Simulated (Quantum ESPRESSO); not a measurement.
Consider Nd2O3 (P-3m1).

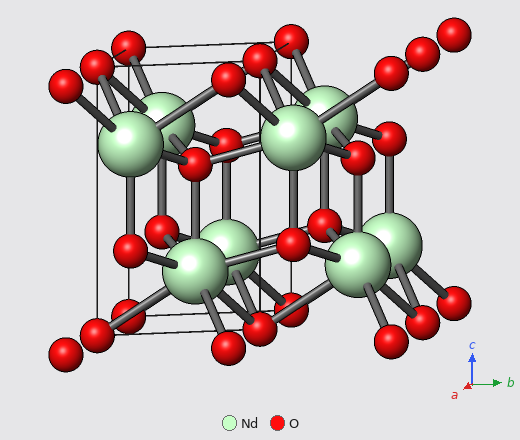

The structure (neodymium light green, oxygen red). Bonds to atoms that aren't drawn are left out. 2×2×1 cells are drawn. Some periodic images of atoms are drawn too.

```
Nd O
1.0
     3.84716    0.00000    0.00000
    -1.92358    3.33174    0.00000
     0.00000    0.00000    6.02042
Nd O
2 3
Direct
  0.33333 0.66667 0.24786
  0.66667 0.33333 0.75214
  0.00000 0.00000 0.00000
  0.33333 0.66667 0.64516
  0.66667 0.33333 0.35484
```

Absorber: atom 4, with 3 Nd at 2.31 Å and 1 Nd at 2.39 Å (distorted tetrahedral, site symmetry 3m). Method: Quantum ESPRESSO XSpectra, LDA, full core hole (charged cell), 15-atom cell with 6.7 Å between holes, 4×4×4 k points, dipole transitions, Lorentzian half width 0.3 eV up to 4 eV, rising linearly to 2.5 eV at 25 eV (counted from xe0, 1.9 eV below the zero used here), without spin-orbit coupling.

Where do the maxima of the O K edge fall?

Main maxima up to 24 eV above the zero (height): 0.8 eV (1.54), 4.8 eV (2.12), 10.8 eV (1.01) and 21.8 eV (0.82). A K edge sees empty p states on the absorber. The total-energy difference plus the lowest empty eigenvalue puts the zero at 534.83 eV. One term is added: -8.83 eV, since the hole is spin-paired here and a spin-polarised one costs that much less in the free atom (computed apart). The photon energy is then 526.00 eV. The functional and the charged cell's background leave an error in such absolute values: in the free atom LDA prices this hole 4.1 eV below PBE (computed apart), and PBE is itself good to a few eV.

The O K spectrum (energy from the lowest empty level; intensity scaled to a mean of 1 over the first 20 eV; the points at xe0, where the cut of filled states can leave a spike, are interpolated; polarised curves are means over the symmetry-equivalent atoms):

| E (eV) | isotropic | ε ⊥ c | ε ∥ c |
| --- | --- | --- | --- |
| -2.0 | 0.06 | 0.06 | 0.07 |
| -0.5 | 0.23 | 0.22 | 0.23 |
| 1.0 | 1.48 | 1.19 | 2.07 |
| 2.5 | 1.07 | 0.99 | 1.22 |
| 4.0 | 1.54 | 1.59 | 1.42 |
| 5.5 | 1.49 | 1.70 | 1.07 |
| 7.0 | 0.83 | 0.83 | 0.82 |
| 8.5 | 0.82 | 0.80 | 0.87 |
| 10.0 | 0.95 | 0.88 | 1.08 |
| 11.5 | 0.97 | 0.89 | 1.13 |
| 13.0 | 0.85 | 0.81 | 0.92 |
| 14.5 | 0.80 | 0.85 | 0.71 |
| 16.0 | 0.74 | 0.81 | 0.61 |
| 17.5 | 0.74 | 0.79 | 0.63 |
| 19.0 | 0.76 | 0.77 | 0.74 |
| 20.5 | 0.80 | 0.78 | 0.85 |
| 22.0 | 0.82 | 0.79 | 0.88 |
| 23.5 | 0.78 | 0.76 | 0.82 |
| 25.0 | 0.71 | 0.70 | 0.72 |
| 26.5 | 0.65 | 0.66 | 0.63 |
| 28.0 | 0.63 | 0.66 | 0.57 |
| 29.5 | 0.64 | 0.68 | 0.56 |
| 31.0 | 0.65 | 0.68 | 0.60 |

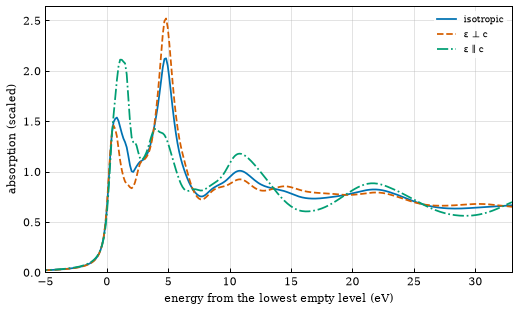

The O K edge.

The run has no spin polarisation, although Nd can carry a moment. Lanthanide 4f electrons are frozen in the core. The crystal has 2 inequivalent O sites and not all are shown here, while a measurement adds them all. The structure is a computed Materials Project entry and may be a hypothetical form.

Wall times of the underlying runs (LDA, Nd2O3, cutoff 50 Ry), on shared hosts:

| program | run | atoms | k-mesh | core hole | hardware | wall time |
| --- | --- | --- | --- | --- | --- | --- |
| Quantum ESPRESSO's pw.x | SCF | 5 | 8×8×5 | – | 4 MPI ranks of AMD EPYC 9R14 (Zen 4) | 17 s |
| Quantum ESPRESSO's pw.x | SCF | 15 | 4×4×4 | FCH | 4 MPI ranks of AMD EPYC 9R14 (Zen 4) | 78 s |
| Quantum ESPRESSO's xspectra.x | a stored spectrum broadened anew | 15 | 4×4×4 | FCH | 1 thread of AMD EPYC 9R14 (Zen 4) | 2.7 s |

Each time is that of one step. Some steps read the files of earlier runs, which need not all be listed here.

[Banner, clock and machine lines of the logs are left out without a mark of their own.]

[Logs are printed without paths, hosts, clocks, repeated set-up lines and the standing remarks that a program may print on its own settings, such as how far it seeks lower states.]

[Hosts, paths, dates, database ids (printed as entryN), source tags and the programs' standing remarks are cut or masked in the printed files.]

[Lists of maxima count a maximum above −3 eV only where it reaches 4 % of the highest in the window and stands out from its surroundings by 2 % of it (1.5 % where it reaches 55 %); shoulders and weaker maxima are passed over, and of the rest the first, up to two pre-edge ones and the few strongest are named.]

[This study's Quantum ESPRESSO runs used version 7.5.]
